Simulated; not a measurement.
**C$_{2}$H$_{4}$B$_{2}$: geometry relaxation**

The run: geometry relaxation of C$_{2}$H$_{4}$B$_{2}$. Method and program: RKS PBE0-D4/def2-TZVP.

Figures and captions count atoms from 1; the log counts them from 0 in places.

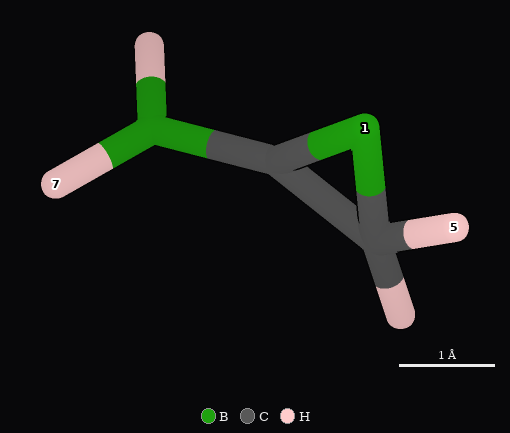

**Figure 1.** The structure as given in the input (stick view, seen at a tilt; atoms are numbered from 1 in the order of the input). Bond lengths as drawn: B–C 1.50 to 1.80 Å, B–H 1.22 Å, C–C 1.35 Å and C–H 1.10 to 1.20 Å.

### Input
```yaml
crystal:
  periodic: [false, false, false]
  atoms:
    - {symbol: B, position_ang: [-0.755708, 1.562459, 0.328697]}
    - {symbol: C, position_ang: [-0.257986, 0.110002, -0.004240]}
    - {symbol: C, position_ang: [0.864508, 0.785411, 0.323660]}
    - {symbol: B, position_ang: [-0.687349, -1.265797, -0.433911]}
    - {symbol: H, position_ang: [0.657471, 1.934270, 0.612595]}
    - {symbol: H, position_ang: [1.930123, 0.504641, 0.384930]}
    - {symbol: H, position_ang: [-1.002022, -2.088625, 0.404494]}
    - {symbol: H, position_ang: [-0.749037, -1.542363, -1.616224]}
basis:
  gaussian: {orbitals: def2-TZVP}
hamiltonian: {xc: pbe0, dispersion: d4}
relax: {f_tol: 0.005, max_steps: 200}
```

Hardware: 2 threads of Arm Neoverse V2, 23 GiB of memory available, shared host.

Run as:
```bash
dft run in.yaml --threads 2 --pin off --events-out ev --progress --plain --max-ram 4352MiB
```

### What the program printed
```
Functional definition: PBE0
  name "PBE0"
  cite "Adamo & Barone, J. Chem. Phys. 110, 6158 (1999) doi:10.1063/1.478522"
  cite "Perdew, Burke & Ernzerhof, Phys. Rev. Lett. 77, 3865 (1996) doi:10.1103/PhysRevLett.77.3865"
  parent pbe
  parameter a = 0.25
  parameter kappa = 0.804
  parameter beta = 0.06672455060314922
  exchange = (1 - a)*pbe_x(kappa = kappa, mu = beta*pi^2/3) + a*exact_x
  correlation = pbe_c(beta = beta)
874 factors; their error is unknown
mean field evaluation 1: about -3478.2063 eV, gradient 4.5e1 eV
mean field evaluation 2: about -3475.1252 eV, gradient 5.5e1 eV
mean field evaluation 4: about -3483.3284 eV, gradient 2.8e0 eV
mean field evaluation 8: about -3483.3483 eV, gradient 3.5e-1 eV
mean field -3483.34850547 eV, -128.0106964777 hartree, gradient 4.4e-5 eV, S^2 0.000000; 0 other end points of the search recorded, 0 dependent functions left out
the calculation of the forces begins
reference -3483.34853837 eV, -128.0106976866 hartree; 13, 13 occupied and 135, 135 virtual orbitals, 874 factors
relax step   1: F+E_penalty+E_count = -3483.45757204 eV  Δ(F+E_penalty+E_count) = +0.000e0 eV  max|allowed force component| = 8.414e-1 eV/Å  Δτ_max = 0.0000 Å  (27 SCF iters, accepted)
these checks for a lower state are left out or cut short: starts, cluster_reference, orbital_swaps, neighbouring_geometries, increment
874 factors; their error is unknown
mean field evaluation 16: about -3483.3844 eV, gradient 1.7e0 eV
mean field -3483.38588832 eV, -128.0120702721 hartree, gradient 8.9e-6 eV, S^2 0.000000; 0 other end points of the search recorded, 0 dependent functions left out
the calculation of the forces begins
reference -3483.38592113 eV, -128.0120714778 hartree; 13, 13 occupied and 135, 135 virtual orbitals, 874 factors
relax step   2: F+E_penalty+E_count = -3483.49526587 eV  Δ(F+E_penalty+E_count) = -3.769e-2 eV  max|allowed force component| = 2.252e-1 eV/Å  Δτ_max = 0.0248 Å  (34 SCF iters, accepted)
these checks for a lower state are left out or cut short: starts, cluster_reference, orbital_swaps, neighbouring_geometries, increment
874 factors; their error is unknown
mean field -3483.39088510 eV, -128.0122539004 hartree, gradient 8.4e-6 eV, S^2 0.000000; 0 other end points of the search recorded, 0 dependent functions left out
the calculation of the forces begins
reference -3483.39091788 eV, -128.0122551048 hartree; 13, 13 occupied and 135, 135 virtual orbitals, 874 factors
relax step   3: F+E_penalty+E_count = -3483.50048821 eV  Δ(F+E_penalty+E_count) = -5.222e-3 eV  max|allowed force component| = 1.287e-1 eV/Å  Δτ_max = 0.0125 Å  (34 SCF iters, accepted)
these checks for a lower state are left out or cut short: starts, cluster_reference, orbital_swaps, neighbouring_geometries, increment
874 factors; their error is unknown
mean field evaluation 32: about -3483.3904 eV, gradient 3.4e-1 eV
mean field -3483.39058111 eV, -128.0122427290 hartree, gradient 7.5e-6 eV, S^2 0.000000; 0 other end points of the search recorded, 0 dependent functions left out
the calculation of the forces begins
reference -3483.39061388 eV, -128.0122439330 hartree; 13, 13 occupied and 135, 135 virtual orbitals, 874 factors
relax step   4: F+E_penalty+E_count = -3483.50052764 eV  Δ(F+E_penalty+E_count) = -3.944e-5 eV  max|allowed force component| = 2.161e-1 eV/Å  Δτ_max = 0.0197 Å  (33 SCF iters, accepted)
these checks for a lower state are left out or cut short: starts, cluster_reference, orbital_swaps, neighbouring_geometries, increment
874 factors; their error is unknown
mean field -3483.39376384 eV, -128.0123596919 hartree, gradient 8.3e-6 eV, S^2 0.000000; 0 other end points of the search recorded, 0 dependent functions left out
the calculation of the forces begins
reference -3483.39379655 eV, -128.0123608940 hartree; 13, 13 occupied and 135, 135 virtual orbitals, 874 factors
relax step   5: F+E_penalty+E_count = -3483.50397696 eV  Δ(F+E_penalty+E_count) = -3.449e-3 eV  max|allowed force component| = 1.464e-1 eV/Å  Δτ_max = 0.0233 Å  (33 SCF iters, accepted)
these checks for a lower state are left out or cut short: starts, cluster_reference, orbital_swaps, neighbouring_geometries, increment
874 factors; their error is unknown
mean field -3483.39600191 eV, -128.0124419395 hartree, gradient 1.1e-5 eV, S^2 0.000000; 0 other end points of the search recorded, 0 dependent functions left out
the calculation of the forces begins
reference -3483.39603454 eV, -128.0124431388 hartree; 13, 13 occupied and 135, 135 virtual orbitals, 874 factors
relax step   6: F+E_penalty+E_count = -3483.50674397 eV  Δ(F+E_penalty+E_count) = -2.767e-3 eV  max|allowed force component| = 6.034e-2 eV/Å  Δτ_max = 0.0493 Å  (32 SCF iters, accepted)
these checks for a lower state are left out or cut short: starts, cluster_reference, orbital_swaps, neighbouring_geometries, increment
874 factors; their error is unknown
mean field -3483.39634040 eV, -128.0124543788 hartree, gradient 1.1e-5 eV, S^2 0.000000; 0 other end points of the search recorded, 0 dependent functions left out
the calculation of the forces begins
reference -3483.39637304 eV, -128.0124555783 hartree; 13, 13 occupied and 135, 135 virtual orbitals, 874 factors
relax step   7: F+E_penalty+E_count = -3483.50701029 eV  Δ(F+E_penalty+E_count) = -2.663e-4 eV  max|allowed force component| = 2.044e-2 eV/Å  Δτ_max = 0.0069 Å  (33 SCF iters, accepted)
these checks for a lower state are left out or cut short: starts, cluster_reference, orbital_swaps, neighbouring_geometries, increment
874 factors; their error is unknown
mean field evaluation 64: about -3483.3965 eV, gradient 1.1e-5 eV
mean field -3483.39648257 eV, -128.0124596036 hartree, gradient 1.1e-5 eV, S^2 0.000000; 0 other end points of the search recorded, 0 dependent functions left out
the calculation of the forces begins
reference -3483.39651521 eV, -128.0124608030 hartree; 13, 13 occupied and 135, 135 virtual orbitals, 874 factors
relax step   8: F+E_penalty+E_count = -3483.50721538 eV  Δ(F+E_penalty+E_count) = -2.051e-4 eV  max|allowed force component| = 2.317e-2 eV/Å  Δτ_max = 0.0052 Å  (32 SCF iters, accepted)
these checks for a lower state are left out or cut short: starts, cluster_reference, orbital_swaps, neighbouring_geometries, increment
874 factors; their error is unknown
mean field -3483.39624569 eV, -128.0124508983 hartree, gradient 1.1e-5 eV, S^2 0.000000; 0 other end points of the search recorded, 0 dependent functions left out
the calculation of the forces begins
reference -3483.39627829 eV, -128.0124520963 hartree; 13, 13 occupied and 135, 135 virtual orbitals, 874 factors
relax step   9: F+E_penalty+E_count = -3483.50764738 eV  Δ(F+E_penalty+E_count) = -4.320e-4 eV  max|allowed force component| = 7.233e-2 eV/Å  Δτ_max = 0.0341 Å  (32 SCF iters, accepted)
these checks for a lower state are left out or cut short: starts, cluster_reference, orbital_swaps, neighbouring_geometries, increment
874 factors; their error is unknown
mean field -3483.39648173 eV, -128.0124595727 hartree, gradient 1.1e-5 eV, S^2 0.000000; 0 other end points of the search recorded, 0 dependent functions left out
the calculation of the forces begins
reference -3483.39651433 eV, -128.0124607707 hartree; 13, 13 occupied and 135, 135 virtual orbitals, 874 factors
relax step  10: F+E_penalty+E_count = -3483.50786916 eV  Δ(F+E_penalty+E_count) = -2.218e-4 eV  max|allowed force component| = 1.264e-2 eV/Å  Δτ_max = 0.0108 Å  (33 SCF iters, accepted)
these checks for a lower state are left out or cut short: starts, cluster_reference, orbital_swaps, neighbouring_geometries, increment
874 factors; their error is unknown
mean field -3483.39650562 eV, -128.0124604507 hartree, gradient 1.1e-5 eV, S^2 0.000000; 0 other end points of the search recorded, 0 dependent functions left out
the calculation of the forces begins
reference -3483.39653822 eV, -128.0124616487 hartree; 13, 13 occupied and 135, 135 virtual orbitals, 874 factors
relax step  11: F+E_penalty+E_count = -3483.50788076 eV  Δ(F+E_penalty+E_count) = -1.160e-5 eV  max|allowed force component| = 5.846e-3 eV/Å  Δτ_max = 0.0017 Å  (32 SCF iters, accepted)
these checks for a lower state are left out or cut short: starts, cluster_reference, orbital_swaps, neighbouring_geometries, increment
874 factors; their error is unknown
mean field -3483.39653766 eV, -128.0124616279 hartree, gradient 1.1e-5 eV, S^2 0.000000; 0 other end points of the search recorded, 0 dependent functions left out
the calculation of the forces begins
reference -3483.39657026 eV, -128.0124628260 hartree; 13, 13 occupied and 135, 135 virtual orbitals, 874 factors
relax step  12: F+E_penalty+E_count = -3483.50788168 eV  Δ(F+E_penalty+E_count) = -9.250e-7 eV  max|allowed force component| = 2.517e-3 eV/Å  Δτ_max = 0.0016 Å  (33 SCF iters, accepted)
874 factors; their error is unknown
mean field evaluation 96: about -3483.3965 eV, gradient 1.4e-4 eV
```

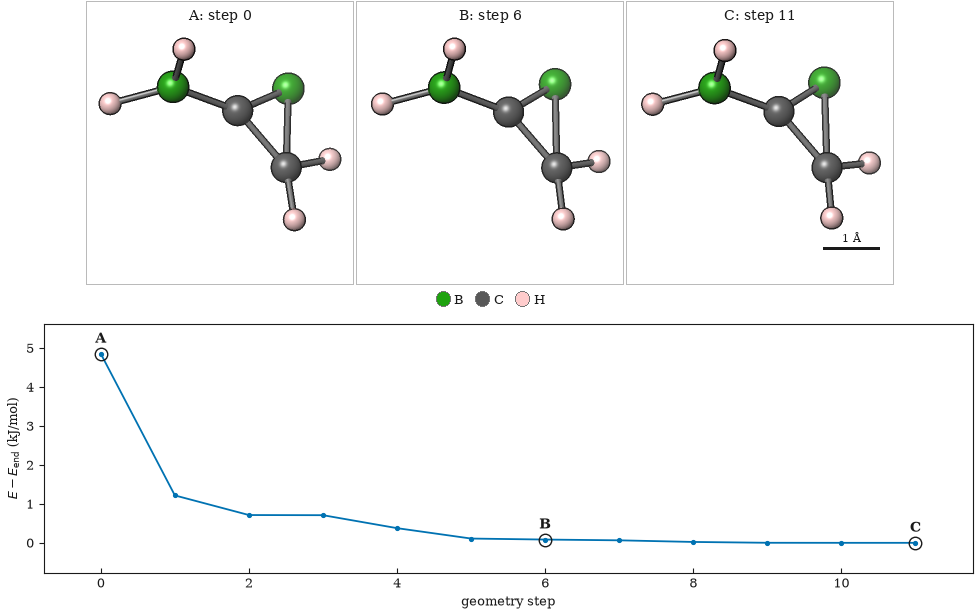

**Figure 2.** Frames of the relaxation (ball-and-stick view, seen at a tilt) above the curves, on which the letters mark them (the first geometry is step 0 here and step 1 in the log).

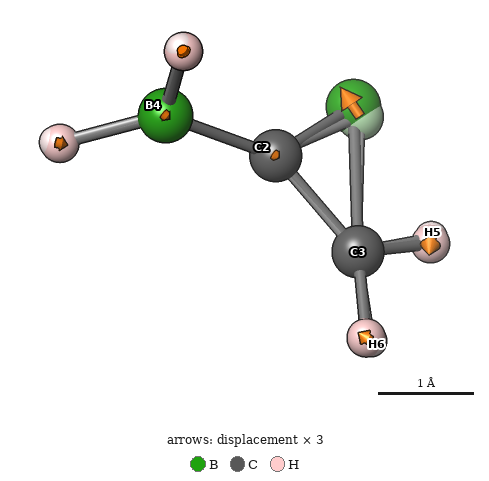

**Figure 3.** Start (faint) and end (solid) with the displacements as orange arrows, magnified 3 times (ball-and-stick view, seen at a tilt). The two geometries are laid on each other by the best rigid fit. After 11 geometry steps the energy has fallen by 4.85 kJ/mol. Largest force component: 0.84 eV/Å at the start, 0.0025 eV/Å at the end. B1 moves most after the best rigid fit: 0.13 Å. Largest moves by element: B 0.13 Å, H 0.08 Å, C 0.03 Å. Distances before and after: B1–C3 1.797 → 1.882 Å, C3–H5 1.203 → 1.133 Å, B4–H7 1.216 → 1.194 Å, B1–C2 1.571 → 1.552 Å. Among the angles that change: B1–C3–H6 168.6° → 176.1°, B1–C3–H5 55.3° → 61.8°, B1–C2–C3 75.5° → 80.9°. (Atoms are counted from 1 in the order of the input.)

```
mean field -3483.39653766 eV, -128.0124616279 hartree, gradient 1.1e-5 eV, S^2 0.000000; 1 other end points of the search recorded, 0 dependent functions left out
the calculation of the forces begins
reference -3483.39657026 eV, -128.0124628260 hartree; 13, 13 occupied and 135, 135 virtual orbitals, 874 factors
Total energy: -3483.50791428 eV, -128.0165546434 hartree
Atom 0 at    -0.874271     1.516970     0.301921 Å, force     0.000149    -0.001110    -0.000274 eV/Å
Atom 1 at    -0.241855     0.130687     0.004903 Å, force    -0.000115    -0.000557    -0.000334 eV/Å
Atom 2 at     0.866957     0.803491     0.329225 Å, force    -0.000713    -0.000186     0.000187 eV/Å
Atom 3 at    -0.662992    -1.243770    -0.423172 Å, force     0.000495     0.002517     0.001647 eV/Å
Atom 4 at     0.730761     1.893073     0.608665 Å, force     0.000208    -0.000378    -0.000134 eV/Å
Atom 5 at     1.896788     0.458360     0.366308 Å, force    -0.000128    -0.000038    -0.000046 eV/Å
Atom 6 at    -0.984233    -2.049561     0.397645 Å, force     0.000243     0.000160    -0.000106 eV/Å
Atom 7 at    -0.731155    -1.509251    -1.585494 Å, force    -0.000139    -0.000408    -0.000939 eV/Å
Dipole moment:     0.526662    -0.340853    -0.025794 e Å
```

### Trajectory as extended XYZ (Å, eV, eV/Å), 12 frames, from step=1 to step=12
```
8
Properties=species:S:1:pos:R:3:forces:R:3 step=1 energy=-3483.45757
B    -0.7557    1.5625    0.3287    0.0812  -0.3560  -0.0853
C    -0.2580    0.1100   -0.0042    0.8414   0.7303   0.2966
C     0.8645    0.7854    0.3237   -0.4427  -0.3288  -0.1355
B    -0.6873   -1.2658   -0.4339   -0.1012  -0.2220  -0.0576
H     0.6575    1.9343    0.6126    0.0714  -0.4775  -0.1256
H     1.9301    0.5046    0.3849   -0.6110   0.1694  -0.0365
H    -1.0020   -2.0886    0.4045    0.1306   0.3515  -0.3420
H    -0.7490   -1.5424   -1.6162    0.0303   0.1331   0.4858
8
Properties=species:S:1:pos:R:3:forces:R:3 step=2 energy=-3483.49527
B    -0.7592    1.5513    0.3257    0.0016  -0.1839  -0.0502
C    -0.2510    0.1118   -0.0027    0.2252   0.2124   0.0899
C     0.8591    0.7772    0.3219   -0.1698   0.0609  -0.0139
B    -0.6806   -1.2582   -0.4304   -0.0663  -0.0650  -0.0197
H     0.6561    1.9131    0.6058    0.1173  -0.2104  -0.0412
H     1.9114    0.5006    0.3800   -0.1574   0.0549  -0.0019
H    -0.9941   -2.0682    0.3975    0.0388   0.0961  -0.0976
H    -0.7416   -1.5275   -1.5978    0.0105   0.0350   0.1346
8
Properties=species:S:1:pos:R:3:forces:R:3 step=3 energy=-3483.50049
B    -0.7623    1.5429    0.3227   -0.0707  -0.0350  -0.0176
C    -0.2479    0.1122   -0.0018   -0.0012  -0.0338  -0.0134
C     0.8569    0.7772    0.3200   -0.0257   0.1287   0.0446
B    -0.6822   -1.2545   -0.4290    0.0165   0.0059   0.0042
H     0.6611    1.9019    0.6033    0.0875  -0.0438  -0.0059
H     1.9044    0.5036    0.3811    0.0260  -0.0157  -0.0057
H    -0.9904   -2.0614    0.3941   -0.0188  -0.0077   0.0121
H    -0.7397   -1.5219   -1.5903   -0.0137   0.0015  -0.0184
8
Properties=species:S:1:pos:R:3:forces:R:3 step=4 energy=-3483.50053
B    -0.7767    1.5294    0.3228   -0.1006   0.0503  -0.0207
C    -0.2409    0.1087    0.0009   -0.0047  -0.1244  -0.0340
C     0.8562    0.7837    0.3269    0.2161   0.1280   0.0072
B    -0.6678   -1.2618   -0.4294   -0.1364   0.1731   0.0594
H     0.6746    1.9071    0.5922   -0.0260  -0.1061   0.0189
H     1.9047    0.5059    0.3858   -0.0276  -0.0130  -0.0043
H    -1.0000   -2.0588    0.3911    0.0308  -0.0700   0.0382
H    -0.7501   -1.5143   -1.5903    0.0484  -0.0380  -0.0648
8
Properties=species:S:1:pos:R:3:forces:R:3 step=5 energy=-3483.50398
B    -0.7984    1.5216    0.3197   -0.0584   0.0507  -0.0088
C    -0.2354    0.1101    0.0026   -0.0191  -0.1291  -0.0299
C     0.8617    0.7889    0.3267    0.1464   0.1383   0.0140
B    -0.6691   -1.2588   -0.4275   -0.0802   0.1352   0.0373
H     0.6836    1.9031    0.5969   -0.0215  -0.0954   0.0045
H     1.9086    0.5039    0.3788   -0.0211  -0.0232  -0.0013
H    -1.0074   -2.0554    0.3925    0.0257  -0.0462   0.0211
H    -0.7436   -1.5134   -1.5898    0.0282  -0.0303  -0.0368
8
Properties=species:S:1:pos:R:3:forces:R:3 step=6 energy=-3483.50674
B    -0.8450    1.5072    0.3124    0.0115  -0.0324  -0.0120
C    -0.2248    0.1129    0.0060   -0.0448   0.0192  -0.0004
C     0.8721    0.8013    0.3258    0.0341  -0.0249   0.0049
B    -0.6700   -1.2510   -0.4239    0.0152   0.0134  -0.0034
H     0.7036    1.8935    0.6043    0.0103   0.0603   0.0163
H     1.9144    0.4952    0.3684   -0.0282  -0.0171  -0.0047
H    -1.0165   -2.0483    0.3944    0.0095  -0.0083   0.0005
H    -0.7337   -1.5108   -1.5875   -0.0076  -0.0103  -0.0013
8
Properties=species:S:1:pos:R:3:forces:R:3 step=7 energy=-3483.50701
B    -0.8389    1.5104    0.3120    0.0002  -0.0016  -0.0044
C    -0.2280    0.1139    0.0052   -0.0112   0.0175  -0.0008
C     0.8705    0.7996    0.3259   -0.0022   0.0204   0.0128
B    -0.6711   -1.2504   -0.4245    0.0155  -0.0099  -0.0050
H     0.7019    1.8962    0.6048    0.0077  -0.0077  -0.0011
H     1.9118    0.4929    0.3702   -0.0089  -0.0166  -0.0043
H    -1.0109   -2.0503    0.3945    0.0062  -0.0001  -0.0028
H    -0.7354   -1.5122   -1.5880   -0.0073  -0.0021   0.0056
8
Properties=species:S:1:pos:R:3:forces:R:3 step=8 energy=-3483.50722
B    -0.8433    1.5108    0.3099   -0.0023   0.0044  -0.0023
C    -0.2288    0.1160    0.0050   -0.0148   0.0121  -0.0029
C     0.8705    0.8009    0.3268   -0.0156   0.0157   0.0088
B    -0.6705   -1.2494   -0.4246    0.0232  -0.0115   0.0007
H     0.7057    1.8968    0.6055    0.0066  -0.0191  -0.0040
H     1.9097    0.4881    0.3705    0.0050  -0.0119  -0.0022
H    -1.0067   -2.0509    0.3947    0.0046   0.0072  -0.0047
H    -0.7366   -1.5123   -1.5879   -0.0068   0.0030   0.0065
8
Properties=species:S:1:pos:R:3:forces:R:3 step=9 energy=-3483.50765
B    -0.8760    1.5084    0.3004    0.0072   0.0286   0.0079
C    -0.2345    0.1265    0.0045   -0.0102  -0.0281  -0.0068
C     0.8707    0.8036    0.3295   -0.0169   0.0723   0.0161
B    -0.6641   -1.2446   -0.4236    0.0090  -0.0027  -0.0009
H     0.7287    1.8938    0.6089   -0.0053  -0.0308  -0.0090
H     1.9028    0.4677    0.3687    0.0173  -0.0266  -0.0040
H    -0.9914   -2.0473    0.3973   -0.0005  -0.0080   0.0038
H    -0.7363   -1.5082   -1.5858   -0.0005  -0.0047  -0.0071
8
Properties=species:S:1:pos:R:3:forces:R:3 step=10 energy=-3483.50787
B    -0.8759    1.5150    0.3013    0.0024   0.0000   0.0003
C    -0.2401    0.1301    0.0049   -0.0075  -0.0013  -0.0015
C     0.8680    0.8040    0.3294   -0.0126   0.0017  -0.0004
B    -0.6628   -1.2437   -0.4232    0.0033   0.0053   0.0012
H     0.7306    1.8932    0.6089    0.0057   0.0003   0.0004
H     1.8974    0.4587    0.3664    0.0098   0.0007   0.0014
H    -0.9852   -2.0486    0.3978   -0.0008  -0.0043   0.0018
H    -0.7320   -1.5087   -1.5855   -0.0003  -0.0023  -0.0031
8
Properties=species:S:1:pos:R:3:forces:R:3 step=11 energy=-3483.50788
B    -0.8756    1.5163    0.3015   -0.0001   0.0009   0.0002
C    -0.2416    0.1308    0.0050    0.0010   0.0024   0.0000
C     0.8671    0.8038    0.3294    0.0046  -0.0035  -0.0001
B    -0.6628   -1.2436   -0.4231    0.0002  -0.0010   0.0001
H     0.7315    1.8932    0.6087   -0.0002  -0.0017  -0.0003
H     1.8969    0.4578    0.3664   -0.0058   0.0027  -0.0002
H    -0.9840   -2.0494    0.3977    0.0001   0.0000   0.0000
H    -0.7315   -1.5090   -1.5855    0.0002   0.0002   0.0001
8
Properties=species:S:1:pos:R:3:forces:R:3 step=12 energy=-3483.50788
B    -0.8743    1.5170    0.3019    0.0001  -0.0011  -0.0003
C    -0.2419    0.1307    0.0049   -0.0001  -0.0006  -0.0003
C     0.8670    0.8035    0.3292   -0.0007  -0.0002   0.0002
B    -0.6630   -1.2438   -0.4232    0.0005   0.0025   0.0016
H     0.7308    1.8931    0.6087    0.0002  -0.0004  -0.0001
H     1.8968    0.4584    0.3663   -0.0001   0.0000   0.0000
H    -0.9842   -2.0496    0.3976    0.0002   0.0002  -0.0001
H    -0.7312   -1.5093   -1.5855   -0.0001  -0.0004  -0.0009
```

### Results in brief

- outcome: converged
- total energy: −3483.5079 eV
- mean-field energy: −3483.3966 eV
- dispersion energy: −0.1113 eV
- SCF solution under orbital rotations: stable
- largest force (length of the vector) at the end: 0.003 eV/Å
- dipole moment: 3.02 D
- wall time: 30 s (CPU time 57 s)
- peak memory: 0.37 GiB
